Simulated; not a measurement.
# Yb2AlSi2 (P4/mbm): melt, quench and glass, part 2 of 4

Aim: pack the atoms of Yb2AlSi2 (P4/mbm) at random at 1.08 times the crystal's volume, melt them at 2400 K, quench, and relax to a glass.

DFT PBEsol, scalar-relativistic, plane waves, PAW. Earlier steps stand in the parts before.

## (6) Frames from the trajectory

Positions (Å) and forces (eV/Å):

```xyz
20
Lattice="7.480 0.000 0.000 0.000 7.480 0.000 0.000 0.000 7.480" Properties=species:S:1:pos:R:3:forces:R:3 pbc="T T T" time_fs=72.0 T=2601 dE=5.9075
Al    4.002    4.694    4.300   -0.938   -1.053    2.743
Al    1.613    3.281    5.676    2.077   -0.189   -0.344
Al    0.099    2.108    3.384    0.338    0.758    0.309
Al    5.989    0.758    5.930    1.707   -0.449   -0.065
Si    6.649   -0.020    2.267    0.996    1.436   -1.297
Si    3.604    7.005    1.230   -0.516   -0.673   -0.274
Si    0.311    7.231    4.468   -1.776    0.970    0.925
Si   -0.635    6.482    7.522    0.624    0.267   -0.492
Si    0.994    4.613    0.443   -0.581   -1.657   -0.168
Si    4.388    4.087   -0.689   -3.445    1.569    0.089
Si    5.128    2.451    3.503    3.012    1.372   -4.342
Si    3.999    1.900    5.086   -3.926   -0.143    4.913
Yb    6.553    4.283    5.520    1.474    0.057   -0.132
Yb    5.985    4.905    2.109    0.142   -0.760   -0.381
Yb    4.624    7.129    3.687   -1.155    1.354    1.051
Yb    3.351    3.765    2.030   -2.094   -0.159   -1.930
Yb    1.101    1.527    0.727    0.230   -0.374   -0.770
Yb    2.090    6.372    6.295    2.182    0.378   -0.303
Yb    5.037    2.017    0.618    0.593   -2.082    1.136
Yb    1.460    5.748    2.853    1.056   -0.623   -0.671
20
Lattice="7.480 0.000 0.000 0.000 7.480 0.000 0.000 0.000 7.480" Properties=species:S:1:pos:R:3:forces:R:3 pbc="T T T" time_fs=144.0 T=2936 dE=4.4488
Al    3.609    4.652    4.641    2.622   -0.656   -0.208
Al    1.743    3.464    5.645   -0.003   -0.674   -0.606
Al    0.352    2.207    3.531    0.015   -0.322   -0.495
Al    6.521    1.050    5.959    0.436    0.046   -1.345
Si    7.051    0.138    2.190    0.438    0.076   -0.391
Si    3.201    7.528    1.569    0.351   -0.713   -0.292
Si   -0.019    6.912    4.583    1.118   -0.980   -0.806
Si   -0.396    6.000    7.296   -0.502    1.172    0.745
Si    1.175    4.405    0.425   -0.200   -0.814    0.478
Si    3.804    4.296   -0.411    1.109   -1.113   -0.701
Si    5.220    2.538    3.554    0.208   -0.724    0.106
Si    3.298    1.552    5.672    0.918    0.211   -0.288
Yb    6.578    4.148    5.293   -1.043    0.494    1.474
Yb    5.865    5.040    2.156    0.834    0.879   -0.532
Yb    4.936    7.260    3.883   -2.707    0.872    0.464
Yb    3.455    3.727    2.045   -1.814   -0.844    0.800
Yb    1.225    1.698    0.452   -0.107   -1.160    0.199
Yb    2.211    6.253    6.371    0.715    2.872   -0.273
Yb    5.304    1.956    0.517   -1.059   -0.059    2.166
Yb    1.661    5.516    2.885   -1.331    1.436   -0.494
20
Lattice="7.480 0.000 0.000 0.000 7.480 0.000 0.000 0.000 7.480" Properties=species:S:1:pos:R:3:forces:R:3 pbc="T T T" time_fs=216.0 T=2282 dE=5.6728
Al    3.661    3.755    4.594    1.965    1.852    0.747
Al    1.687    3.563    5.561   -1.474   -0.731    2.504
Al    1.324    1.980    3.264   -0.201   -0.508    0.129
Al    6.659    1.212    5.503    0.084    0.543    0.149
Si    7.008    0.071    2.629    0.751    1.561   -0.678
Si    3.417    7.408    1.587   -0.296   -0.371   -0.408
Si    0.082    6.580    4.647   -1.233    1.955    0.642
Si   -0.025    6.964    7.842   -1.260   -3.488   -0.170
Si    0.909    4.417    0.768    0.314   -0.291   -1.502
Si    4.298    4.590   -0.624   -0.233   -0.586    0.397
Si    5.365    2.641    3.618    3.101   -2.463   -0.740
Si    3.598    1.309    6.140   -0.601    1.996   -0.360
Yb    6.614    4.393    5.670   -0.206   -1.340    0.670
Yb    5.918    5.255    1.963   -0.414   -0.275   -0.075
Yb    4.624    7.248    4.109   -0.128    0.083   -0.081
Yb    3.719    3.531    1.950   -3.176    0.605   -2.035
Yb    1.229    1.453    0.400    0.907    3.141    0.073
Yb    2.422    6.455    6.413   -0.821   -1.042    0.381
Yb    5.387    1.870    0.497    1.704   -0.515    1.813
Yb    1.682    5.546    3.075    1.216   -0.125   -1.455
20
Lattice="7.480 0.000 0.000 0.000 7.480 0.000 0.000 0.000 7.480" Properties=species:S:1:pos:R:3:forces:R:3 pbc="T T T" time_fs=288.0 T=2503 dE=4.4713
Al    4.156    3.493    4.267   -1.799    2.173    3.045
Al    2.212    3.641    6.182   -1.348   -0.319    0.144
Al    1.995    1.797    3.829   -0.395   -0.963    0.069
Al    6.647    1.492    5.255    0.168   -0.486    1.995
Si    7.359    0.544    2.334   -1.165    0.018    1.089
Si    3.552    7.441    1.752   -0.026   -0.600   -0.600
Si   -0.176    6.735    4.819   -1.357    0.182    0.084
Si   -0.086    6.430    7.358   -2.013    1.607    1.093
Si    0.792    4.512    0.785    1.370   -1.663    0.991
Si    4.340    4.609   -0.826   -0.074    0.445    0.385
Si    5.886    2.506    3.355    1.719   -0.690   -3.021
Si    3.412    1.587    6.011    0.268   -0.111    0.516
Yb    6.803    4.196    6.122    0.793   -0.711   -2.132
Yb    5.736    5.250    2.062    0.499    1.055   -0.233
Yb    4.437    7.150    4.345    1.293    0.006    0.115
Yb    3.587    3.313    1.722   -2.720    0.872   -1.147
Yb    1.420    1.239    0.376   -0.829    0.895    0.027
Yb    2.122    6.332    6.215    2.723    0.802    0.332
Yb    5.444    2.086    0.651    1.897   -1.846   -1.551
Yb    1.595    5.743    3.184    0.995   -0.668   -1.200
20
Lattice="7.480 0.000 0.000 0.000 7.480 0.000 0.000 0.000 7.480" Properties=species:S:1:pos:R:3:forces:R:3 pbc="T T T" time_fs=360.0 T=2427 dE=6.3609
Al    4.307    3.899    4.454   -0.777    0.668    0.504
Al    1.818    3.383    5.745    1.799    1.404    1.610
Al    1.832    1.835    3.959   -0.528   -2.210   -1.108
Al    5.938    1.925    5.335    0.748   -1.542    2.457
Si    6.757    0.641    2.366    1.403   -2.101   -0.248
Si    3.185    6.905    1.455    1.604   -0.777   -0.682
Si   -0.246    6.615    4.999   -1.430    0.988    0.383
Si   -1.308    6.794    7.220   -0.045    0.169   -0.900
Si    1.507    4.617    0.749   -2.757    1.253   -1.688
Si    4.099    4.827   -0.696    1.094   -0.221    0.558
Si    6.092    2.542    3.261   -0.547    2.354   -3.033
Si    3.611    1.381    6.738   -0.439   -0.413   -1.235
Yb    6.864    4.192    6.494   -1.147    2.146   -0.695
Yb    5.949    5.308    2.134   -0.048    0.772    0.462
Yb    4.317    7.388    4.594    0.650   -1.109   -1.955
Yb    3.292    3.425    1.695    2.799   -1.555    1.333
Yb    1.492    1.305    0.550   -3.130    0.643    1.011
Yb    2.139    6.477    6.110   -0.308   -0.112    1.482
Yb    5.604    2.242    0.470    1.219    0.143    1.522
Yb    1.579    5.755    3.225   -0.159   -0.499    0.223
```

## (7) The quench, with velocities drawn anew

The input, input.yaml:

```yaml
crystal:
  lattice:
    - [7.4803407094, 0.0, 0.0]
    - [0.0, 7.4803407094, 0.0]
    - [0.0, 0.0, 7.4803407094]
  atoms:
    - { symbol: Al, position: [0.5757590459, 0.5212083077, 0.5953885507] }
    - { symbol: Al, position: [0.2429939683, 0.4522657907, 0.7680523995] }
    - { symbol: Al, position: [0.2448747915, 0.2453516755, 0.529188913] }
    - { symbol: Al, position: [0.7937796795, 0.2573039621, 0.713239521] }
    - { symbol: Si, position: [0.9032695604, 0.0857536045, 0.316284183] }
    - { symbol: Si, position: [0.4258015009, 0.9231479483, 0.1945062996] }
    - { symbol: Si, position: [0.9670560748, 0.8843380584, 0.6682462983] }
    - { symbol: Si, position: [0.8251817443, 0.9081905017, 0.9652060089] }
    - { symbol: Si, position: [0.2014524727, 0.6171689463, 0.1000789142] }
    - { symbol: Si, position: [0.548004705, 0.6453326853, 0.9070079381] }
    - { symbol: Si, position: [0.8144246307, 0.3398362557, 0.4358875191] }
    - { symbol: Si, position: [0.4826836245, 0.184666735, 0.9008180448] }
    - { symbol: Yb, position: [0.9175967351, 0.5604457813, 0.868191107] }
    - { symbol: Yb, position: [0.7952729397, 0.7096514822, 0.2852151608] }
    - { symbol: Yb, position: [0.5771735205, 0.9876786375, 0.6141165057] }
    - { symbol: Yb, position: [0.4400546688, 0.4578280741, 0.226615892] }
    - { symbol: Yb, position: [0.1994597427, 0.1744828481, 0.0735599112] }
    - { symbol: Yb, position: [0.2859518562, 0.865903298, 0.8168334934] }
    - { symbol: Yb, position: [0.7491585053, 0.2997589877, 0.062779651] }
    - { symbol: Yb, position: [0.2110220087, 0.769403286, 0.4311080577] }
basis:
  ecutwfc: 420
kpoints:
  mp_grid: { grid: [1, 1, 1] }
hamiltonian:
  xc: pbesol
scf:
  occupations: { method: gaussian, width: 0.1 }
  convergence: { dr2_threshold: 1.0e-06 }
output:
  forces: true
  stress: true
  eigenvalues: true
md:
  timestep: 3.0
  n_steps: 120
  ensemble: nvt_langevin
  friction: 0.02
  temperature: 2400
  initial_velocities: maxwell_boltzmann
  seed: 384432
  temperature_schedule: [{ n_steps: 120, end_temperature: 300 }]
```

The run is started by

```
> dft run input.yaml --threads 8 --pin off --max-ram 14336MiB --backend cpu --events-out ev --progress --plain --runs-dir out
```

The program printed, cut to the lines that bear on the results:

```text
Warning: md: disabling space-group detection — thermal motion breaks the input geometry's symmetry, so no spatial operation reduces the k-mesh or symmetrises the density; time reversal is kept, so that k and −k are solved as one point where they differ and the mesh holds both, and exact [...]
Warning: scf.convergence.dr2_threshold = 1e-6 eV is looser than this run's default, which is 1e-7 eV or tighter. The error in the forces grows as the threshold's square root, so leave the key out unless less accurate forces are enough
Warning: output.stress: scf.convergence.dr2_threshold = 1e-6 eV is looser than the 2e-9 eV advised for a printed stress (1e-10 eV for each atom of the cell: 20). What an SCF threshold leaves in a stress goes as its square root, and in the free energy as the threshold itself, and one [...]
Warning: RAYON_NUM_THREADS=8 ignored (pool sized by the plan → 8); use --threads N
[...]
md step     9: t =    27.00 fs  T =  2447.6 K (target 2251.2 K)  F+E_penalty+E_count = -116482.00185190 eV  E_kin = 6.327643 eV  P_inst = 6.4340 GPa  (5 SCF iters)
[...]
md step    18: t =    54.00 fs  T =  2787.5 K (target 2093.8 K)  F+E_penalty+E_count = -116483.25314087 eV  E_kin = 7.206316 eV  P_inst = 6.9251 GPa  (6 SCF iters)
[...]
md step    27: t =    81.00 fs  T =  2454.0 K (target 1936.2 K)  F+E_penalty+E_count = -116483.35390585 eV  E_kin = 6.344009 eV  P_inst = 6.5927 GPa  (6 SCF iters)
[...]
md step    36: t =   108.00 fs  T =  2603.7 K (target 1778.8 K)  F+E_penalty+E_count = -116483.82293789 eV  E_kin = 6.730957 eV  P_inst = 7.0175 GPa  (5 SCF iters)
md step    37: t =   111.00 fs  T =  2561.3 K (target 1761.2 K)  F+E_penalty+E_count = -116483.57573923 eV  E_kin = 6.621457 eV  P_inst = 7.3038 GPa  (5 SCF iters)
md step    38: t =   114.00 fs  T =  2263.7 K (target 1743.8 K)  F+E_penalty+E_count = -116483.36862881 eV  E_kin = 5.852068 eV  P_inst = 7.3334 GPa  (5 SCF iters)
```

## (8) The output, continued: quench from 2400 to 300 K

The log, continued, cut to the lines that bear on the results:

```text
md step    39: t =   117.00 fs  T =  2048.0 K (target 1726.2 K)  F+E_penalty+E_count = -116483.22351345 eV  E_kin = 5.294401 eV  P_inst = 7.2903 GPa  (5 SCF iters)
[...]
md step    59: t =   177.00 fs  T =  1774.4 K (target 1376.2 K)  F+E_penalty+E_count = -116482.91422635 eV  E_kin = 4.587119 eV  P_inst = 6.1415 GPa  (5 SCF iters)
[...]
  atom   7  Si    -0.12987840     0.02570265     0.15272639
  atom   8  Si    -0.29919001     0.73804845     0.35181667
[...]
--- Stress (GPa, compression-positive) ---
       -3.026414      -2.213733      -0.770774
       -2.213734       1.926126      -1.827625
       -0.770778      -1.827621       2.597615
  P = ⅓ Tr σ = 0.4991 GPa (4.991 kbar)
--- Band table (eV) ---
[...]
--- MD trajectory: 120 steps, t = 0.0 → 360.0 fs ---
  final state: T = 691.2 K   F+E_penalty+E_count = -116486.81806380 eV   E_kin = 1.786875 eV
```

Run time: 2.3 min. Hardware: 8 threads of Arm Neoverse V1, shared host; peak memory 0.59 GiB.

## (9) The trajectory

One step in 5; energies are changes from step 0; msd is the mean square displacement from the start, the centre of mass held:

```tsv
time (fs)	T (K)	potential energy change (meV/atom)	pressure (GPa)	msd Al (Å²)	msd Si (Å²)	msd Yb (Å²)
0.0	2280	0.0	7.3	0.000	0.000	0.000
15.0	3281	-61.2	6.5	0.040	0.070	0.007
30.0	2569	-86.3	6.7	0.091	0.243	0.027
45.0	2782	-139.3	6.7	0.194	0.335	0.059
60.0	2324	-138.7	6.6	0.356	0.429	0.099
75.0	2513	-146.9	6.6	0.506	0.535	0.139
90.0	2337	-159.2	6.3	0.622	0.646	0.173
105.0	2600	-180.0	6.7	0.808	0.724	0.201
120.0	2159	-138.7	7.3	0.969	0.841	0.229
135.0	2832	-159.3	7.3	0.935	0.952	0.245
150.0	1897	-131.0	7.5	0.903	1.059	0.270
165.0	1862	-144.9	6.7	0.819	1.101	0.296
180.0	1677	-123.9	5.9	0.773	1.096	0.330
195.0	1676	-143.1	5.2	0.882	1.030	0.360
210.0	1736	-158.3	4.9	1.014	0.996	0.379
225.0	1985	-214.0	4.1	1.087	0.972	0.391
240.0	1513	-294.9	2.1	1.100	0.962	0.415
255.0	1151	-306.3	2.0	1.048	0.965	0.433
270.0	1129	-306.8	2.3	0.977	1.008	0.447
285.0	926	-291.9	2.7	0.965	1.088	0.463
300.0	751	-287.2	2.3	1.010	1.099	0.472
315.0	802	-302.8	1.5	1.048	1.070	0.475
330.0	735	-294.8	1.3	1.088	1.004	0.473
345.0	602	-293.8	1.3	1.133	0.928	0.475
360.0	691	-317.5	1.0	1.149	0.866	0.483
```

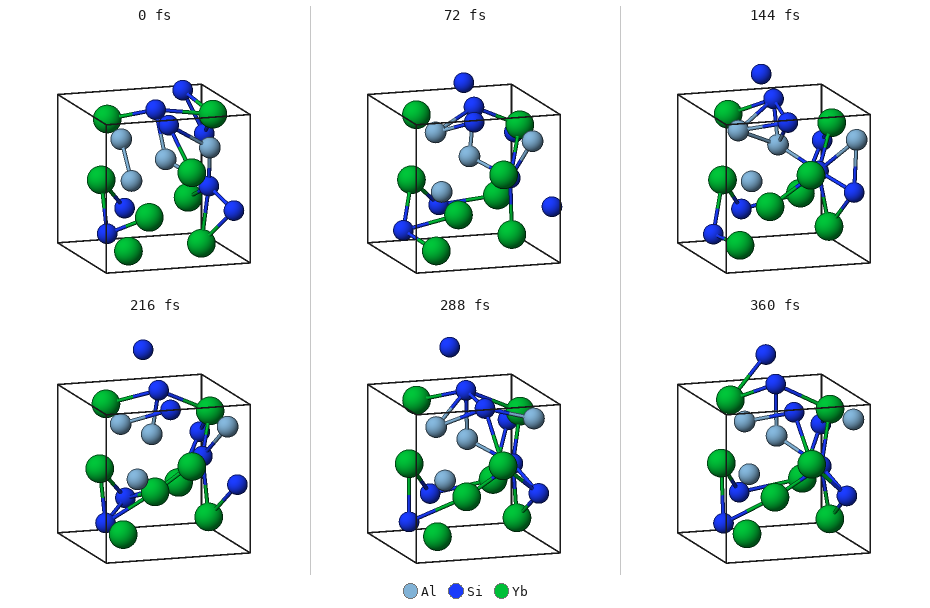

The system at six times, viewed slightly off an axis. Each atom of the cell is drawn once. Atoms are followed across the cell's faces. Sticks join atoms within a bonding distance in each frame.

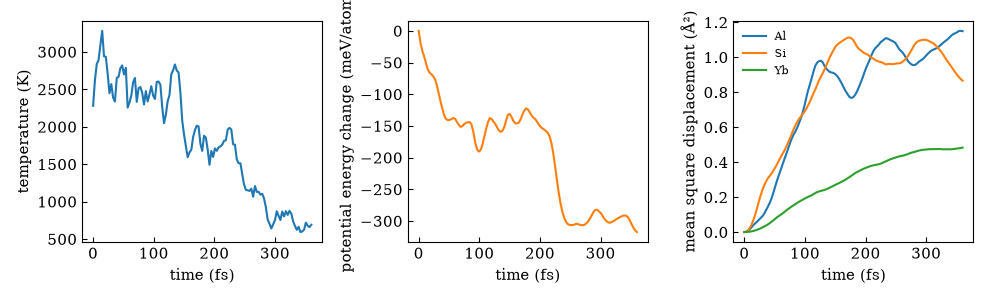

Traces against time; each panel has its own scale.

Bonds that form or break, judged by distance (formed within 1.15 times the sum of covalent radii and held on average over 12 fs, broken when stretched by half; pairs already stretched at the start don't count as bonds):

```tsv
time (fs)	bond	event
27.0	Si6–Si8	forms
33.0	Si8–Si12	forms
63.0	Si7–Si8	breaks
96.0	Si5–Si7	forms
126.0	Si6–Si10	forms
144.0	Si10–Si12	forms
171.0	Si6–Si9	forms
```

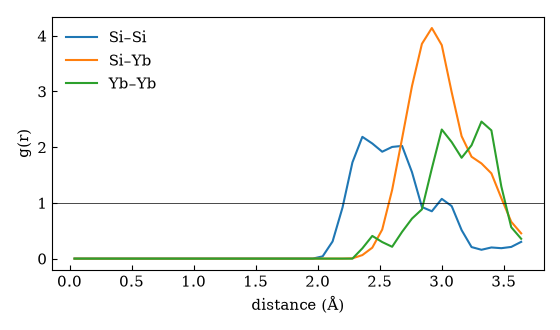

Pair distribution functions over the second half of the run, in bins of 0.08 Å, lightly smoothed, out to 3.7 Å.

First peaks of g(r) (not always the tallest), and, where a minimum follows, the mean number of second-named atoms round a first-named one up to the next minimum:

```tsv
pair	peak (Å)	height	minimum (Å)	neighbours
Si–Si	2.36	2.2	3.32	2.2
Si–Yb	2.92	4.1	-	-
Yb–Yb	3.00	2.3	-	-
```

## (10) Positions and forces

Positions (Å) and forces (eV/Å):

```xyz
20
Lattice="7.480 0.000 0.000 0.000 7.480 0.000 0.000 0.000 7.480" Properties=species:S:1:pos:R:3:forces:R:3 pbc="T T T" time_fs=72.0 T=2332 dE=-3.0113
Al    4.181    4.480    4.492   -0.798    0.070    0.192
Al    2.092    3.519    6.043   -0.385    1.232   -0.888
Al    1.585    1.079    3.576    1.107    0.326    1.589
Al    6.499    1.627    5.682    0.970   -1.166    0.616
Si    7.080    0.361    2.597   -0.235    2.251    0.185
Si    3.285    6.565    1.688   -0.238   -0.060   -0.367
Si    7.281    6.745    5.045   -1.171    1.643   -0.912
Si    4.842    7.306    7.586    0.166    0.273   -0.495
Si    0.666    4.260    1.052    0.464   -0.525   -1.308
Si    4.442    4.558    6.949   -2.075    0.929    0.609
Si    5.670    2.606    3.685    0.100    0.796   -1.386
Si    3.519    1.801    6.811    2.599   -0.497   -1.413
Yb    6.746    4.320    5.940    1.639    0.099   -0.299
Yb    6.033    5.664    2.172   -1.661   -2.430   -0.175
Yb    4.459    7.523    4.447   -0.429   -0.070   -0.939
Yb    3.153    3.133    1.885    0.747    1.569    0.687
Yb    1.443    1.491    0.523   -3.531   -1.931    1.262
Yb    2.111    6.530    6.317    1.537   -0.730    1.323
Yb    5.742    2.573    0.834    1.079   -1.197    0.937
Yb    1.508    5.504    3.288    0.117   -0.579    0.780
20
Lattice="7.480 0.000 0.000 0.000 7.480 0.000 0.000 0.000 7.480" Properties=species:S:1:pos:R:3:forces:R:3 pbc="T T T" time_fs=144.0 T=2459 dE=-2.8351
Al    4.106    4.477    5.091   -0.148    0.824   -2.085
Al    1.837    3.882    6.079    1.862   -1.411    0.085
Al    1.572    1.046    4.114    2.729    0.136   -0.580
Al    7.163    1.427    5.745   -1.396    1.670    1.534
Si    6.953    1.186    3.156   -0.741   -0.520   -1.369
Si    2.859    6.424    1.533    1.158    1.741   -2.094
Si    7.237    6.955    4.581   -0.973   -2.143    0.510
Si    4.501    8.238    7.852   -0.641   -2.881    1.416
Si    0.754    4.527    0.800    1.058    0.336    1.012
Si    3.990    4.823    7.336    0.718    0.062    0.859
Si    5.717    3.014    3.948    0.038    0.270   -0.412
Si    3.929    2.453    6.631   -0.702    1.332   -0.243
Yb    6.912    4.515    5.997   -3.481    0.500   -0.190
Yb    5.768    5.950    2.229    0.344   -0.291   -0.652
Yb    4.338    7.581    4.423    0.640    1.251   -0.501
Yb    3.321    3.389    2.236    0.162   -0.324   -0.108
Yb    1.127    1.523    0.823    1.848   -0.787   -0.140
Yb    2.267    6.724    6.290   -0.194   -0.135    1.293
Yb    6.129    2.623    1.204   -1.051    1.860   -1.031
Yb    1.545    5.450    3.287   -1.233   -1.491    2.696
20
Lattice="7.480 0.000 0.000 0.000 7.480 0.000 0.000 0.000 7.480" Properties=species:S:1:pos:R:3:forces:R:3 pbc="T T T" time_fs=216.0 T=1812 dE=-3.3368
Al    4.005    5.142    4.978    0.245   -2.492   -0.708
Al    1.735    3.210    6.049    1.469    0.475   -0.519
Al    1.866    1.016    3.697    0.251   -0.581    0.977
Al    6.651    1.301    5.964    0.041    1.183    0.431
Si    7.098    1.114    3.050   -1.700    1.633   -1.383
Si    3.032    6.325    1.598    0.282    1.553    0.288
Si    7.111    6.939    4.530    0.135   -0.704    1.810
Si    4.601    8.240    8.567    0.011   -0.837    1.831
Si    1.511    4.884    0.735   -1.978   -1.743   -1.229
Si    4.242    4.793    7.257   -0.535   -0.447    1.003
Si    6.023    3.323    4.108   -1.307   -1.174   -2.701
Si    3.901    1.948    6.868   -0.563    1.465   -1.180
Yb    6.822    4.502    6.096    0.182    2.099    1.947
Yb    5.712    6.070    2.244    0.860   -1.270   -0.575
Yb    4.393    7.610    4.351    0.645    3.406   -1.137
Yb    3.619    3.492    2.441   -0.176   -0.836   -0.412
Yb    1.246    1.389    0.880    1.222   -0.484   -0.404
Yb    2.211    6.889    6.282    0.361   -0.196    0.799
Yb    6.271    3.082    1.076    0.502   -0.375    0.456
Yb    1.329    5.237    3.408    0.056   -0.677    0.707
20
Lattice="7.480 0.000 0.000 0.000 7.480 0.000 0.000 0.000 7.480" Properties=species:S:1:pos:R:3:forces:R:3 pbc="T T T" time_fs=288.0 T=760 dE=-5.7279
Al    4.210    4.908    4.770   -0.354    0.381    0.555
Al    2.132    3.543    5.799   -0.428   -0.801    0.800
Al    1.693    0.882    3.681   -0.654   -0.383    0.872
Al    6.511    1.456    6.355    0.631    0.133   -0.092
Si    6.712    1.300    2.597   -0.101    0.009    0.167
Si    2.883    6.704    1.748   -1.051   -2.130    1.278
Si    7.061    7.070    5.109    0.799   -0.927   -0.922
Si    4.431    8.268    8.704    1.392   -0.278   -0.230
Si    1.186    4.923    0.804    0.455   -0.106   -0.303
Si    3.975    4.415    7.346    0.180    1.707   -0.308
Si    6.094    3.455    3.703   -0.217   -1.062   -0.193
Si    4.224    2.219    6.864   -0.912   -0.741   -0.892
Yb    6.785    4.396    6.107    0.036    1.099    0.181
Yb    5.895    5.920    2.409   -0.003    1.068   -0.263
Yb    4.574    7.963    4.303   -0.847    0.497    0.171
Yb    3.578    3.122    2.267   -0.730    0.873    0.702
Yb    1.442    1.312    0.778   -0.779    1.616    0.303
Yb    2.249    6.905    6.463    0.968   -0.648   -1.110
Yb    6.275    3.366    0.974    1.200   -0.847    0.176
Yb    1.265    5.136    3.686    0.414    0.542   -0.893
20
Lattice="7.480 0.000 0.000 0.000 7.480 0.000 0.000 0.000 7.480" Properties=species:S:1:pos:R:3:forces:R:3 pbc="T T T" time_fs=360.0 T=691 dE=-6.3497
Al    4.204    4.995    4.915   -0.322   -0.311    0.015
Al    1.993    3.377    6.123    0.423    0.370   -0.508
Al    1.425    0.996    3.995    0.223   -0.030   -0.374
Al    6.946    1.278    6.314   -0.583    0.265   -0.104
Si    6.627    1.341    2.466   -0.354   -0.902    0.124
Si    2.772    6.512    1.863    0.839    0.610   -0.601
Si    7.146    6.884    4.922   -0.130    0.026    0.153
Si    4.661    8.001    8.370   -0.299    0.738    0.352
Si    1.331    4.667    0.775    0.497    0.581    0.350
Si    4.126    4.909    7.551    0.396   -0.820   -0.421
Si    5.949    3.275    3.623    0.266    1.087    0.722
Si    4.214    2.324    6.651    0.202   -0.067    0.872
Yb    6.788    4.416    6.201   -0.556    0.857   -1.367
Yb    5.896    6.031    2.446   -0.055   -0.601   -0.239
Yb    4.576    8.169    4.336   -0.460   -0.367    0.031
Yb    3.453    3.020    2.275    0.268    0.342    0.057
Yb    1.443    1.377    0.903    0.374   -0.337    0.458
Yb    2.399    6.765    6.495   -0.340    0.451   -0.230
Yb    6.428    3.370    0.906   -0.214   -0.685    0.530
Yb    1.402    5.217    3.689   -0.175   -1.206    0.181
```

(Part 2 of 4 ends here.)
